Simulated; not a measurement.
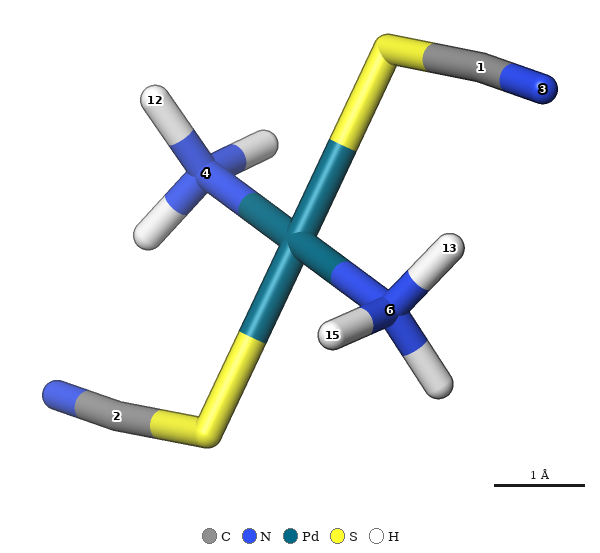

Fig. 1: The structure as given in the input (stick view, seen at a tilt; atoms are numbered from 1 in the order of the input). Sticks mark near contacts. Bond lengths as drawn: C–N 1.17 Å, C–S 1.67 Å, H–N 1.02 to 1.03 Å, N–Pd 2.06 Å and Pd–S 2.37 Å.

## Single-point calculation of C2H6N4PdS2

System: C2H6N4PdS2.
Method: RKS PBE-D4/def2-SVP.

The geometry comes from this level: PBE0-D4/def2-SVP.

**Input file**
```yaml
crystal:
  periodic: [false, false, false]
  atoms:
    - {symbol: C, position_ang: [2.937972, -1.073661, -0.072201]}
    - {symbol: C, position_ang: [-2.938405, 1.073804, 0.049233]}
    - {symbol: N, position_ang: [3.274307, -2.193494, -0.106920]}
    - {symbol: N, position_ang: [-0.217253, 2.047267, 0.036133]}
    - {symbol: N, position_ang: [-3.274733, 2.194170, 0.055365]}
    - {symbol: N, position_ang: [0.217441, -2.047334, -0.024045]}
    - {symbol: Pd, position_ang: [-0.000041, -0.000045, 0.007434]}
    - {symbol: S, position_ang: [2.318383, 0.474843, -0.020496]}
    - {symbol: S, position_ang: [-2.318359, -0.475374, 0.039382]}
    - {symbol: H, position_ang: [-1.210086, 2.332879, 0.040410]}
    - {symbol: H, position_ang: [0.225045, 2.474310, -0.779706]}
    - {symbol: H, position_ang: [0.224334, 2.451553, 0.863906]}
    - {symbol: H, position_ang: [1.209782, -2.332408, -0.058503]}
    - {symbol: H, position_ang: [-0.250388, -2.453280, -0.836393]}
    - {symbol: H, position_ang: [-0.197991, -2.473231, 0.806411]}
basis:
  gaussian: {orbitals: def2-SVP, initial_orbitals: start.molden}
hamiltonian: {xc: pbe, dispersion: d4}
output: {orbitals: {seedname: orbitals}}
```

Command:
```bash
dft run in.yaml --threads 4 --pin off --events-out ev --progress --plain --max-ram 4787MiB
```

**Output**
```
Functional definition: PBE
  name "PBE"
  cite "Perdew, Burke & Ernzerhof, Phys. Rev. Lett. 77, 3865 (1996) doi:10.1103/PhysRevLett.77.3865"
  parent pbe
  parameter kappa = 0.804
  parameter beta = 0.06672455060314922
  exchange = pbe_x(kappa = kappa, mu = beta*pi^2/3)
  correlation = pbe_c(beta = beta)
2046 factors; their error is unknown
mean field evaluation 1: about -33127.7416 eV, gradient 2.0e2 eV
mean field evaluation 2: about -33185.8467 eV, gradient 8.5e1 eV
mean field evaluation 4: about -33246.5102 eV, gradient 4.4e1 eV
mean field evaluation 8: about -33253.7514 eV, gradient 3.0e-1 eV
mean field evaluation 16: about -33252.4003 eV, gradient 2.5e1 eV
mean field evaluation 32: about -33253.7515 eV, gradient 1.5e-4 eV
mean field -33253.75154510 eV, -1222.0528290802 hartree, gradient 2.3e-5 eV, S^2 0.000000; 1 other end points of the search recorded, 0 dependent functions left out
reference -33253.75160799 eV, -1222.0528313913 hartree; 48, 48 occupied and 133, 133 virtual orbitals, 2046 factors
Total energy: -33254.31916955 eV, -1222.0736888938 hartree
```

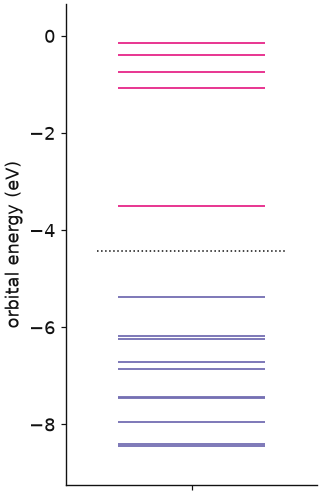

Fig. 2: Orbital energies near the frontier; the dotted line parts filled from empty levels, and levels within 0.02 eV of each other stand side by side. Highest filled −5.38 eV, lowest empty −3.50 eV, 1.88 eV apart.

**Results in brief**

```json
{"quantity": "outcome", "value": "converged"}
{"quantity": "total energy", "value": "−33254.3192 eV"}
{"quantity": "mean-field energy", "value": "−33253.7516 eV"}
{"quantity": "dispersion energy", "value": "−0.5676 eV"}
{"quantity": "SCF solution under orbital rotations", "value": "stable"}
{"quantity": "HOMO", "value": "−5.38 eV"}
{"quantity": "LUMO", "value": "−3.50 eV"}
{"quantity": "hardware", "value": "4 threads of Arm Neoverse V1, 23 GiB of memory available, shared host"}
{"quantity": "wall time", "value": "5 s (CPU time 19 s)"}
{"quantity": "peak memory", "value": "0.29 GiB"}
```
